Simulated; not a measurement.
# RbCuCl3: magnetic states

Aim: for RbCuCl3, compare magnetic states.

Method: DFT r2SCAN, scalar-relativistic, plane waves, PAW.

## 1. The system as given

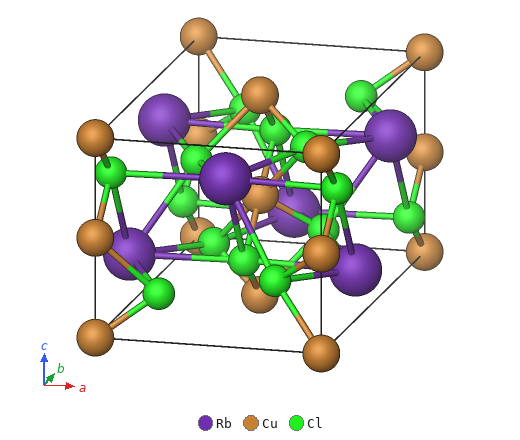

The starting structure, seen slightly off an axis (rubidium purple, copper orange, chlorine green). Atoms on the faces are drawn again on the opposite ones.

As a file:

```
CELL_PARAMETERS angstrom
6.97050 0.00000 0.00000
0.00000 11.92860 0.00000
0.00000 0.00000 6.16380
ATOMIC_POSITIONS crystal
Rb 0.00000 0.66870 0.75000
Rb 0.50000 0.83130 0.25000
Rb 0.00000 0.33130 0.25000
Rb 0.50000 0.16870 0.75000
Cu 0.00000 0.00000 0.00000
Cu 0.50000 0.50000 0.50000
Cu 0.00000 0.00000 0.50000
Cu 0.50000 0.50000 0.00000
Cl 0.75730 0.91690 0.80280
Cl 0.74270 0.58310 0.30280
Cl 0.24270 0.91690 0.69720
Cl 0.25730 0.58310 0.19720
Cl 0.24270 0.08310 0.19720
Cl 0.25730 0.41690 0.69720
Cl 0.75730 0.08310 0.30280
Cl 0.74270 0.41690 0.80280
Cl 0.00000 0.84910 0.25000
Cl 0.50000 0.65090 0.75000
Cl 0.00000 0.15090 0.75000
Cl 0.50000 0.34910 0.25000
```

The structure rests on an entry of the Crystallography Open Database; cell or positions may have been set otherwise for this series.

## 2. Single point: RbCuCl3, moments ++++

The input, input.yaml:

```yaml
crystal:
  lattice:
    - [6.9705, 0.0, 0.0]
    - [0.0, 11.9286, 0.0]
    - [0.0, 0.0, 6.1638]
  atoms:
    - { symbol: Rb, position: [0.0, 0.6687, 0.75] }
    - { symbol: Rb, position: [0.5, 0.8313, 0.25] }
    - { symbol: Rb, position: [0.0, 0.3313, 0.25] }
    - { symbol: Rb, position: [0.5, 0.1687, 0.75] }
    - { symbol: Cu, position: [0.0, 0.0, 0.0], spin: 1.0 }
    - { symbol: Cu, position: [0.5, 0.5, 0.5], spin: 1.0 }
    - { symbol: Cu, position: [0.0, 0.0, 0.5], spin: 1.0 }
    - { symbol: Cu, position: [0.5, 0.5, 0.0], spin: 1.0 }
    - { symbol: Cl, position: [0.7573, 0.9169, 0.8028] }
    - { symbol: Cl, position: [0.7427, 0.5831, 0.3028] }
    - { symbol: Cl, position: [0.2427, 0.9169, 0.6972] }
    - { symbol: Cl, position: [0.2573, 0.5831, 0.1972] }
    - { symbol: Cl, position: [0.2427, 0.0831, 0.1972] }
    - { symbol: Cl, position: [0.2573, 0.4169, 0.6972] }
    - { symbol: Cl, position: [0.7573, 0.0831, 0.3028] }
    - { symbol: Cl, position: [0.7427, 0.4169, 0.8028] }
    - { symbol: Cl, position: [0.0, 0.8491, 0.25] }
    - { symbol: Cl, position: [0.5, 0.6509, 0.75] }
    - { symbol: Cl, position: [0.0, 0.1509, 0.75] }
    - { symbol: Cl, position: [0.5, 0.3491, 0.25] }
magnetization:
  spin_polarized: true
scf:
  occupations: { method: gaussian, width: 0.02 }
output:
  forces: true
  stress: true
  populations: true
  write_density: true
  write_potential: true
  elf: true
  volumetric_format: npy
hamiltonian:
  xc: r2scan
kpoints:
  mp_grid: { grid: [4, 2, 4] }
```

On the command line:

```sh
> dft run input.yaml --threads 8 --pin off --max-ram 16384MiB --backend cpu --events-out ev --progress --plain --runs-dir out
```

Standard output, cut to the lines that bear on the results:

```text
Warning: RAYON_NUM_THREADS=8 ignored (pool sized by the plan → 8); use --threads N
[...]
Pseudopotentials: kind: paw
Pseudopotential: Rb, paw, valence charge 9, recommended cutoff 500 eV (meta_gga), Rb.paw
Pseudopotential: Cu, paw, valence charge 19, recommended cutoff 500 eV (meta_gga), Cu.paw
Pseudopotential: Cl, paw, valence charge 7, recommended cutoff 500 eV (meta_gga), Cl.paw
Functional definition: r2SCAN
[...]
Crystal: 20 atoms, lattice volume = 512.510 Å³
Basis set: ecut = 500 eV, 13041 PW (Γ), exchange–correlation on 216×360×180 points (64 copies of the dense FFT grid, shifted against one another)
Bands: 120, of which v1, the nominal top of the filled ones, is band 98 counted from 1 (97 counted from 0)
Symmetry: 8 space group operations
Space group: Pbcn (ITA 60), of the structure as read, at distance tolerance 8.0e-5 Å
Magnetic group: BNS 60.417 (UNI 515), of the structure as read, at distance tolerance 8.0e-5 Å
k-points: 18 of 32
[...]
Starting moments: Σ|m| = 4 μB on 4 of 20 sites
[...]
SCF iter   1: F=—  HF=-52670.727401 eV  |F-HF|=—  |Δ(HF+E_count)|=         —  Δρ=6.06e-2 (↑1.72e-2 ↓6.06e-2)  dr2=2.13e1  dr2_τ=1.21e-1  dr2_m=4.57e0  M=2.622 μB ∫|m|=2.717 μB  β_m=0.30  ethr=3.10e-3  ⟨swp⟩=8.2  Hψ=18530  notcnv=0  defer=70
[...]
spin=Collinear: Kerker preconditioning applied to the charge; magnetization (m = ρ↑ − ρ↓) channel mixes plain (no charge-response kernel on spin).
[...]
Free energy (F): -52666.613296 eV
[...]
E sigma→0 (E₀):  -52666.613296 eV
Fermi energy:    3.759106 eV
[...]
--- Forces (eV/Å), atoms counted from 1 ---
  atom   1  Rb     0.00000000    -0.07763147     0.00000000
  atom   2  Rb     0.00000000     0.07763147     0.00000000
  atom   3  Rb     0.00000000     0.07763147     0.00000000
  atom   4  Rb     0.00000000    -0.07763147     0.00000000
  atom   5  Cu     0.00000000     0.00000000     0.00000000
  atom   6  Cu     0.00000000     0.00000000     0.00000000
  atom   7  Cu     0.00000000    -0.00000000     0.00000000
  atom   8  Cu    -0.00000000     0.00000000    -0.00000000
[...]
--- Stress (GPa, compression-positive) ---
        0.020605       0.000000       0.000000
        0.000000      -0.153906       0.000000
        0.000000       0.000000      -0.425414
  P = ⅓ Tr σ = -0.1862 GPa (-1.862 kbar)
--- Band table (eV; the first three rows and the last of 36) ---
[...]
--- Löwdin populations: 20 sites ---
  site symbol       q [e]    m [muB]
     0     Rb      8.2348    -0.0007
     1     Rb      8.2348    -0.0007
     2     Rb      8.2348    -0.0007
     3     Rb      8.2348    -0.0007
     4     Cu     17.9817     0.5210
     5     Cu     17.9817     0.5210
     6     Cu     17.9817     0.5210
     7     Cu     17.9817     0.5210
     8     Cl      7.5502     0.1345
     9     Cl      7.5502     0.1345
    10     Cl      7.5502     0.1345
    11     Cl      7.5502     0.1345
    12     Cl      7.5502     0.1345
    13     Cl      7.5502     0.1345
    14     Cl      7.5502     0.1345
    15     Cl      7.5502     0.1345
    16     Cl      7.4749     0.2105
    17     Cl      7.4749     0.2105
    18     Cl      7.4749     0.2105
    19     Cl      7.4749     0.2105
  spilling = 0.004247 (of n_electrons = 196.000000)
```

Run time: 41 s. Hardware: 8 threads of Intel Xeon 6975P-C (Granite Rapids), shared host; peak memory 5.3 GiB.

Per atom:

```
atom  moment in the atom's sphere (μB)  Löwdin electrons
 Rb1                              0.00              8.23
 Rb2                              0.00              8.23
 Rb3                              0.00              8.23
 Rb4                              0.00              8.23
 Cu5                              0.59             17.98
 Cu6                              0.59             17.98
 Cu7                              0.59             17.98
 Cu8                              0.59             17.98
 Cl9                              0.09              7.55
Cl10                              0.09              7.55
Cl11                              0.09              7.55
Cl12                              0.09              7.55
Cl13                              0.09              7.55
Cl14                              0.09              7.55
Cl15                              0.09              7.55
Cl16                              0.09              7.55
Cl17                              0.15              7.47
Cl18                              0.15              7.47
Cl19                              0.15              7.47
Cl20                              0.15              7.47
```

The Löwdin counts miss 0.83 of the 196 electrons, which the atomic orbitals do not span, so they are no charges.

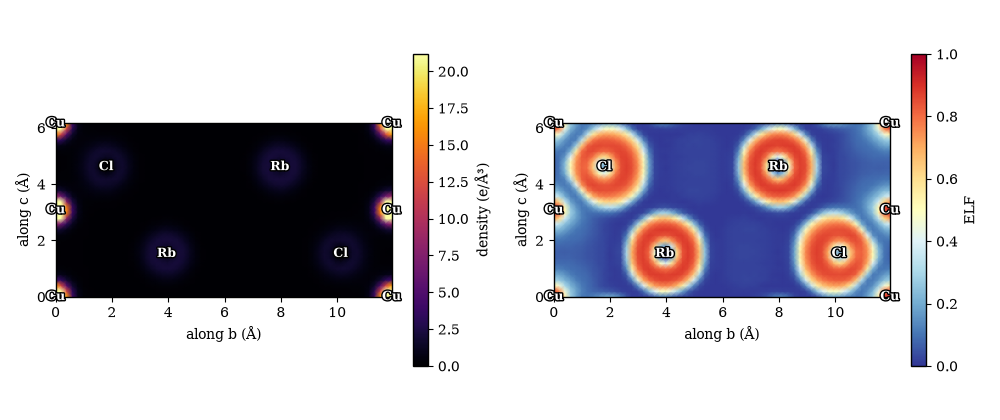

Density (left) and ELF (right) in a lattice plane of the grid's cell (edges 11.93 and 6.16 Å, at 0.000 of the third edge), which holds Rb and Cu and Cl. Only atoms in the plane are labelled; the density scale stops at 21.18 e/Å³. Both are smooth fields of the valence electrons: close to the nuclei they are not physical.

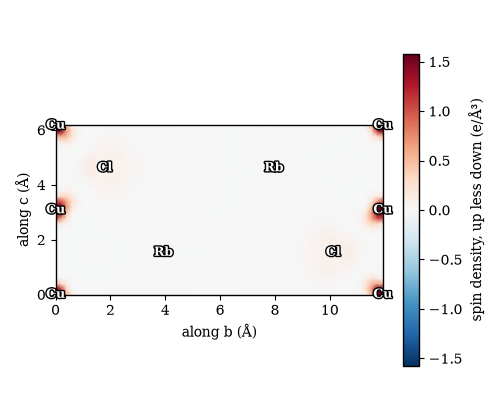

Spin density in a lattice plane of the grid's cell (edges 11.93 and 6.16 Å, at 0.000 of the third edge), which holds Rb and Cu and Cl.

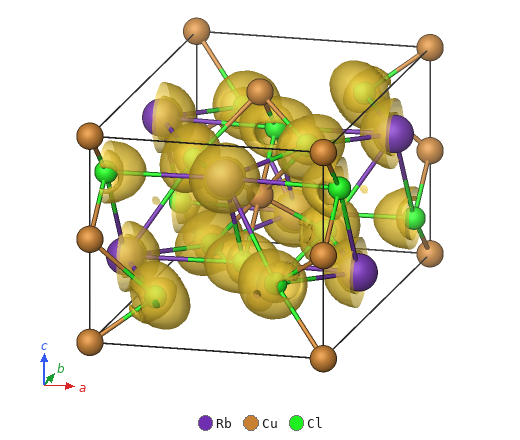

Surface of ELF = 0.84, drawn in one cell.

Maxima of ELF outside the ion cores: 0.90 beside Cl, off the lines to its neighbours, 0.8 Å from Cl; 0.90 in the shell around Cl, 0.8 Å from Cl.

## 3. Single point: moments +−−+

input.yaml: that of step 2 with these lines changed.

```diff
@@ -11,4 +11,4 @@
     - { symbol: Cu, position: [0.0, 0.0, 0.0], spin: 1.0 }
-    - { symbol: Cu, position: [0.5, 0.5, 0.5], spin: 1.0 }
-    - { symbol: Cu, position: [0.0, 0.0, 0.5], spin: 1.0 }
+    - { symbol: Cu, position: [0.5, 0.5, 0.5], spin: -1.0 }
+    - { symbol: Cu, position: [0.0, 0.0, 0.5], spin: -1.0 }
     - { symbol: Cu, position: [0.5, 0.5, 0.0], spin: 1.0 }
@@ -34,6 +34,2 @@
   populations: true
-  write_density: true
-  write_potential: true
-  elf: true
-  volumetric_format: npy
 hamiltonian:
```

On the command line:

```sh
> dft run input.yaml --threads 8 --pin off --max-ram 16384MiB --backend cpu --events-out ev --progress --plain --runs-dir out
```

Standard output, cut to the lines that bear on the results:

```text
[...]
this state was not tested for a lower state beside it, because the mixer in use, unlike msr1, does not test its closes by its own steps (another_mixer; see scf.mixing.algorithm and scf.lower_state_search)
SCF converged after 15 iterations
Magnetization: 0.0000 μB (98.0000 up, 98.0000 down)
Absolute magnetization: 4.0412 μB (∫|ρ↑−ρ↓|, with the PAW one-centre terms)
Spin contamination: 1.9764 ħ² per cell (⟨S²⟩ above its minimum at these occupations)
[...]
Free energy (F): -52666.590457 eV
[...]
E sigma→0 (E₀):  -52666.590457 eV
Fermi energy:    3.823939 eV
[...]
--- Forces (eV/Å), atoms counted from 1 ---
  atom   1  Rb    -0.00000005    -0.07750903    -0.00000073
  atom   2  Rb    -0.00000005     0.07750903     0.00000073
  atom   3  Rb     0.00000005     0.07750903     0.00000073
  atom   4  Rb     0.00000005    -0.07750903    -0.00000073
[...]
        0.000000      -0.177670      -0.000001
        0.000000      -0.000000      -0.406730
  P = ⅓ Tr σ = -0.1931 GPa (-1.931 kbar)
--- Band table (eV; the first three rows and the last of 36) ---
[...]
--- Löwdin populations: 20 sites ---
  site symbol       q [e]    m [muB]
     0     Rb      8.2348    -0.0000
     1     Rb      8.2348    -0.0000
     2     Rb      8.2348    -0.0000
     3     Rb      8.2348    -0.0000
     4     Cu     17.9813     0.5156
     5     Cu     17.9813    -0.5156
     6     Cu     17.9813    -0.5156
     7     Cu     17.9813     0.5156
     8     Cl      7.5498     0.1228
     9     Cl      7.5498    -0.1228
    10     Cl      7.5498    -0.1228
    11     Cl      7.5498     0.1228
    12     Cl      7.5498     0.1228
    13     Cl      7.5498    -0.1228
    14     Cl      7.5498    -0.1228
    15     Cl      7.5498     0.1228
    16     Cl      7.4761    -0.0000
    17     Cl      7.4761    -0.0000
    18     Cl      7.4761    -0.0000
    19     Cl      7.4761    -0.0000
  spilling = 0.004248 (of n_electrons = 196.000000)
```

Run time: 36 s. Hardware: 8 threads of Intel Xeon 6975P-C (Granite Rapids), shared host; peak memory 5.4 GiB.

By site:

```
atom  moment in the atom's sphere (μB)  Löwdin electrons
 Rb1                              0.00              8.23
 Rb2                              0.00              8.23
 Rb3                              0.00              8.23
 Rb4                              0.00              8.23
 Cu5                              0.58             17.98
 Cu6                             -0.58             17.98
 Cu7                             -0.58             17.98
 Cu8                              0.58             17.98
 Cl9                              0.08              7.55
Cl10                             -0.08              7.55
Cl11                             -0.08              7.55
Cl12                              0.08              7.55
Cl13                              0.08              7.55
Cl14                             -0.08              7.55
Cl15                             -0.08              7.55
Cl16                              0.08              7.55
Cl17                              0.00              7.48
Cl18                              0.00              7.48
Cl19                              0.00              7.48
Cl20                              0.00              7.48
```

The Löwdin counts miss 0.83 of the 196 electrons, which the atomic orbitals do not span, so they are no charges.

## 4. Single point: moments +−+−

input.yaml: that of step 3 with these lines changed.

```diff
@@ -12,4 +12,4 @@
     - { symbol: Cu, position: [0.5, 0.5, 0.5], spin: -1.0 }
-    - { symbol: Cu, position: [0.0, 0.0, 0.5], spin: -1.0 }
-    - { symbol: Cu, position: [0.5, 0.5, 0.0], spin: 1.0 }
+    - { symbol: Cu, position: [0.0, 0.0, 0.5], spin: 1.0 }
+    - { symbol: Cu, position: [0.5, 0.5, 0.0], spin: -1.0 }
     - { symbol: Cl, position: [0.7573, 0.9169, 0.8028] }
```

On the command line:

```sh
> dft run input.yaml --threads 8 --pin off --max-ram 16384MiB --backend cpu --events-out ev --progress --plain --runs-dir out
```

Standard output, cut to the lines that bear on the results:

```text
Warning: RAYON_NUM_THREADS=8 ignored (pool sized by the plan → 8); use --threads N
[...]
[... 5 set-up lines as earlier in the session ...]
[...]
Crystal: 20 atoms, lattice volume = 512.510 Å³
Basis set: ecut = 500 eV, 13041 PW (Γ), exchange–correlation on 216×360×180 points (64 copies of the dense FFT grid, shifted against one another)
Bands: 120, of which v1, the nominal top of the filled ones, is band 98 counted from 1 (97 counted from 0)
Symmetry: 4 space group operations
Space group: P2/c (ITA 13), of the structure as read, at distance tolerance 8.0e-5 Å
[...]
        0.018185       0.000000      -0.000000
        0.000000      -0.192195       0.000000
       -0.000000       0.000000      -0.436597
  P = ⅓ Tr σ = -0.2035 GPa (-2.035 kbar)
--- Band table (eV; the first three rows and the last of 40) ---
[...]
--- Löwdin populations: 20 sites ---
  site symbol       q [e]    m [muB]
     0     Rb      8.2348     0.0012
     1     Rb      8.2348    -0.0012
     2     Rb      8.2348     0.0012
     3     Rb      8.2348    -0.0012
     4     Cu     17.9828     0.5176
     5     Cu     17.9828    -0.5176
     6     Cu     17.9828     0.5176
     7     Cu     17.9828    -0.5176
     8     Cl      7.5502     0.1302
     9     Cl      7.5502    -0.1302
    10     Cl      7.5502     0.1302
    11     Cl      7.5502    -0.1302
    12     Cl      7.5502     0.1302
    13     Cl      7.5502    -0.1302
    14     Cl      7.5502     0.1302
    15     Cl      7.5502    -0.1302
    16     Cl      7.4740     0.2047
    17     Cl      7.4740    -0.2047
    18     Cl      7.4740     0.2047
    19     Cl      7.4740    -0.2047
  spilling = 0.004245 (of n_electrons = 196.000000)
```

Run time: 40 s. Hardware: 8 threads of Intel Xeon 6975P-C (Granite Rapids), shared host; peak memory 5.5 GiB.

Per atom:

```
atom  moment in the atom's sphere (μB)  Löwdin electrons
 Rb1                              0.00              8.23
 Rb2                              0.00              8.23
 Rb3                              0.00              8.23
 Rb4                              0.00              8.23
 Cu5                              0.58             17.98
 Cu6                             -0.58             17.98
 Cu7                              0.58             17.98
 Cu8                             -0.58             17.98
 Cl9                              0.09              7.55
Cl10                             -0.09              7.55
Cl11                              0.09              7.55
Cl12                             -0.09              7.55
Cl13                              0.09              7.55
Cl14                             -0.09              7.55
Cl15                              0.09              7.55
Cl16                             -0.09              7.55
Cl17                              0.15              7.47
Cl18                             -0.15              7.47
Cl19                              0.15              7.47
Cl20                             -0.15              7.47
```

The Löwdin counts miss 0.83 of the 196 electrons, which the atomic orbitals do not span, so they are no charges.

## 5. Single point: moments ++−−

input.yaml: that of step 4 with these lines changed.

```diff
@@ -11,4 +11,4 @@
     - { symbol: Cu, position: [0.0, 0.0, 0.0], spin: 1.0 }
-    - { symbol: Cu, position: [0.5, 0.5, 0.5], spin: -1.0 }
-    - { symbol: Cu, position: [0.0, 0.0, 0.5], spin: 1.0 }
+    - { symbol: Cu, position: [0.5, 0.5, 0.5], spin: 1.0 }
+    - { symbol: Cu, position: [0.0, 0.0, 0.5], spin: -1.0 }
     - { symbol: Cu, position: [0.5, 0.5, 0.0], spin: -1.0 }
@@ -34,2 +34,6 @@
   populations: true
+  write_density: true
+  write_potential: true
+  elf: true
+  volumetric_format: npy
 hamiltonian:
```

On the command line:

```sh
> dft run input.yaml --threads 8 --pin off --max-ram 16384MiB --backend cpu --events-out ev --progress --plain --runs-dir out
```

Standard output, cut to the lines that bear on the results:

```text
Warning: RAYON_NUM_THREADS=8 ignored (pool sized by the plan → 8); use --threads N
[...]
[... 5 set-up lines as earlier in the session ...]
[...]
Crystal: 20 atoms, lattice volume = 512.510 Å³
Basis set: ecut = 500 eV, 13041 PW (Γ), exchange–correlation on 216×360×180 points (64 copies of the dense FFT grid, shifted against one another)
Bands: 120, of which v1, the nominal top of the filled ones, is band 98 counted from 1 (97 counted from 0)
[... 1 set-up line as earlier in the session ...]
Space group: P21/c (ITA 14), of the structure as read, at distance tolerance 8.0e-5 Å
[...]
        0.015601      -0.000001       0.000000
       -0.000001      -0.173862       0.000000
        0.000000       0.000000      -0.404466
  P = ⅓ Tr σ = -0.1876 GPa (-1.876 kbar)
--- Band table (eV; the first three rows and the last of 36) ---
[...]
--- Löwdin populations: 20 sites ---
  site symbol       q [e]    m [muB]
     0     Rb      8.2348    -0.0000
     1     Rb      8.2348    -0.0000
     2     Rb      8.2348    -0.0000
     3     Rb      8.2348    -0.0000
     4     Cu     17.9809     0.5160
     5     Cu     17.9809     0.5160
     6     Cu     17.9809    -0.5160
     7     Cu     17.9809    -0.5160
     8     Cl      7.5502     0.1247
     9     Cl      7.5502     0.1247
    10     Cl      7.5502    -0.1247
    11     Cl      7.5502    -0.1247
    12     Cl      7.5502     0.1247
    13     Cl      7.5502     0.1247
    14     Cl      7.5502    -0.1247
    15     Cl      7.5502    -0.1247
    16     Cl      7.4757     0.0000
    17     Cl      7.4757     0.0000
    18     Cl      7.4757     0.0000
    19     Cl      7.4757     0.0000
  spilling = 0.004249 (of n_electrons = 196.000000)
```

It took 38 s on 8 threads of Intel Xeon 6975P-C (Granite Rapids), shared host; peak memory 5.3 GiB.

Per atom:

```
atom  moment in the atom's sphere (μB)  Löwdin electrons
 Rb1                              0.00              8.23
 Rb2                              0.00              8.23
 Rb3                              0.00              8.23
 Rb4                              0.00              8.23
 Cu5                              0.58             17.98
 Cu6                              0.58             17.98
 Cu7                             -0.58             17.98
 Cu8                             -0.58             17.98
 Cl9                              0.08              7.55
Cl10                              0.08              7.55
Cl11                             -0.08              7.55
Cl12                             -0.08              7.55
Cl13                              0.08              7.55
Cl14                              0.08              7.55
Cl15                             -0.08              7.55
Cl16                             -0.08              7.55
Cl17                              0.00              7.48
Cl18                              0.00              7.48
Cl19                              0.00              7.48
Cl20                              0.00              7.48
```

The Löwdin counts miss 0.83 of the 196 electrons, which the atomic orbitals do not span, so they are no charges.

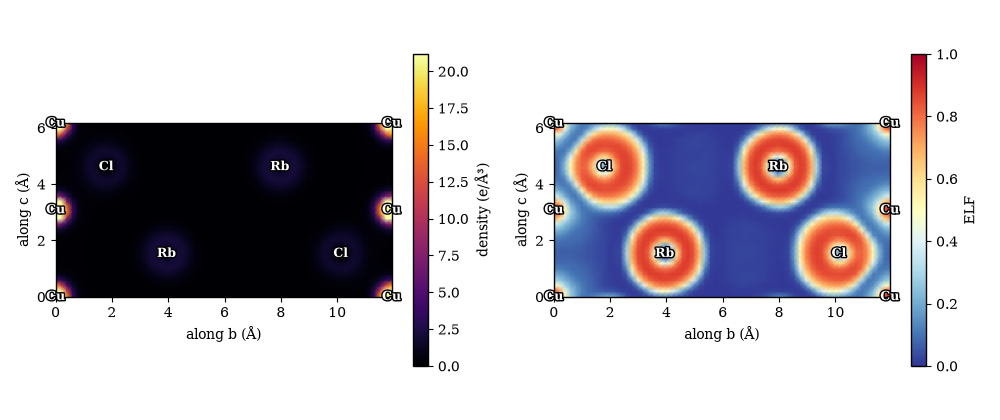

Density (left) and ELF (right) in a lattice plane of the grid's cell (edges 11.93 and 6.16 Å, at 0.000 of the third edge), which holds Rb and Cu and Cl. Only atoms in the plane are labelled; the density scale stops at 21.18 e/Å³. Both are smooth fields of the valence electrons: close to the nuclei they are not physical.

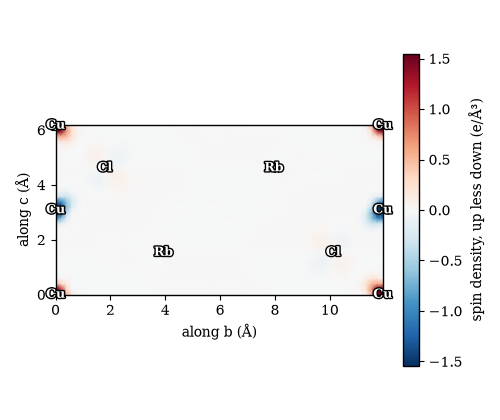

Spin density in a lattice plane of the grid's cell (edges 11.93 and 6.16 Å, at 0.000 of the third edge), which holds Rb and Cu and Cl.

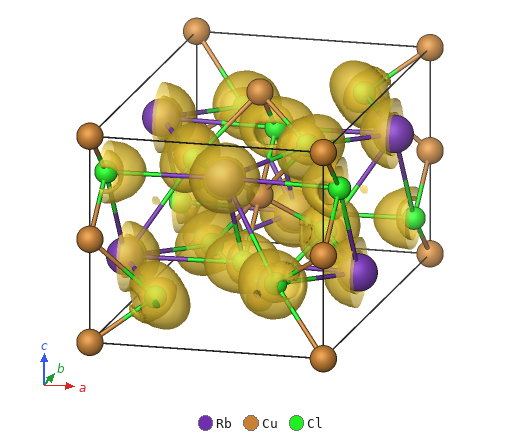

Surface of ELF = 0.84, drawn in one cell.

Outside the cores ELF peaks at 0.90 beside Cl, off the lines to its neighbours, 0.8 Å from Cl; 0.90 in the shell around Cl, 0.8 Å from Cl.

(Part 1 of 2 ends here.)
